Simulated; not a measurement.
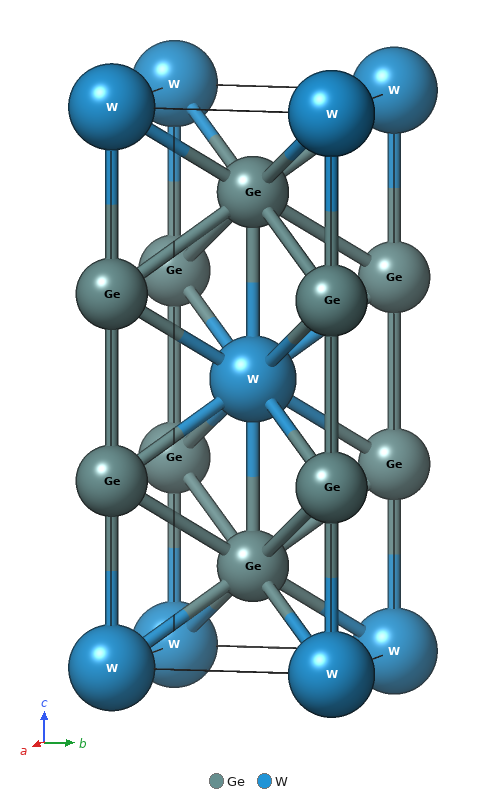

This ball-and-stick model is shown slightly off an axis. The frame is the conventional unit cell; atoms at its boundary are shown with their periodic copies. Cell: a = 3.35 Å, b = 3.35 Å, c = 8.28 Å, α = 90.00°, β = 90.00°, γ = 90.00°.

This is a structure as deposited in the Crystallography Open Database, scaled to 103.2 % of the listed volume, not relaxed. An electronic-structure calculation with the program was run on it.

Describe the crystal.

Answer. The structure is one of Ge2W. The structure has I4/mmm (No. 139) symmetry and a body-centred tetragonal lattice. Counting shared atoms by their share gives 4 Ge, 2 W, or 6 atoms. By contacts within bonding range, the coordination numbers are Ge 10 and W 10. Not all metal-metal contacts are counted.

Level of theory and settings: unnamed code, DFT, PAW plane waves, PBE, spin-orbit, wavefunction cutoff 420 eV, k-points about 0.25 Å⁻¹ apart, Fermi-Dirac smearing of 0.1 eV, no moments seeded, so the run stays non-magnetic, spinor wavefunctions.

What is the band gap, if any?

Answer. A metal: bands cross the Fermi level.

How are the electrons shared out in a Bader analysis?

Answer. Ge -0.16 e; W +0.32 e.

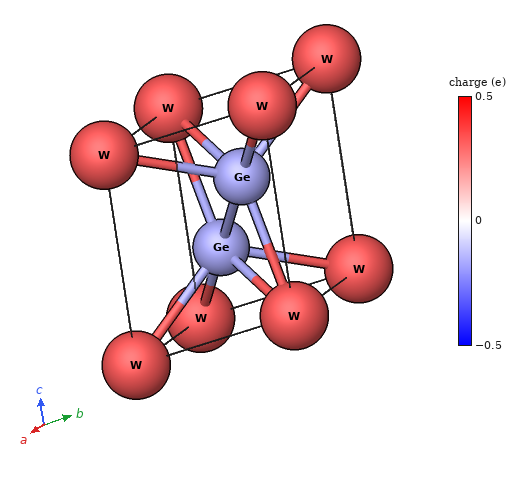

The atoms coloured by those charges. The run's cell of 3 atoms is drawn, so axes and origin can differ from the first picture.

Is this an equilibrium geometry for the method given?

Answer. No. The largest force is 0.58 eV/Å, on Ge. The pressure is -1.2 GPa, so the cell would contract.

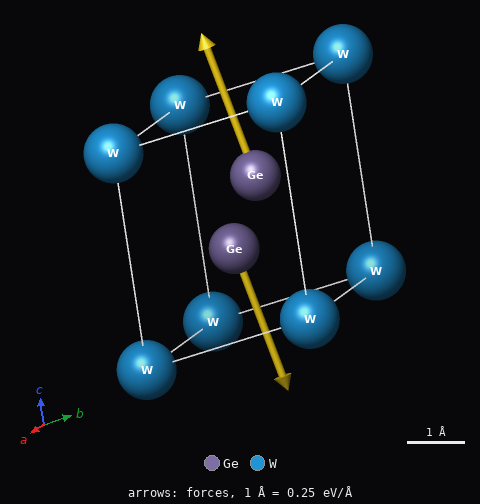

The forces as arrows. The run's cell of 3 atoms is drawn, so axes and origin can differ from the first picture.

Cost: the run behind this (3 atoms in its input) took 39 s (wall time) on 2 threads (processor not recorded). The program was a development build.
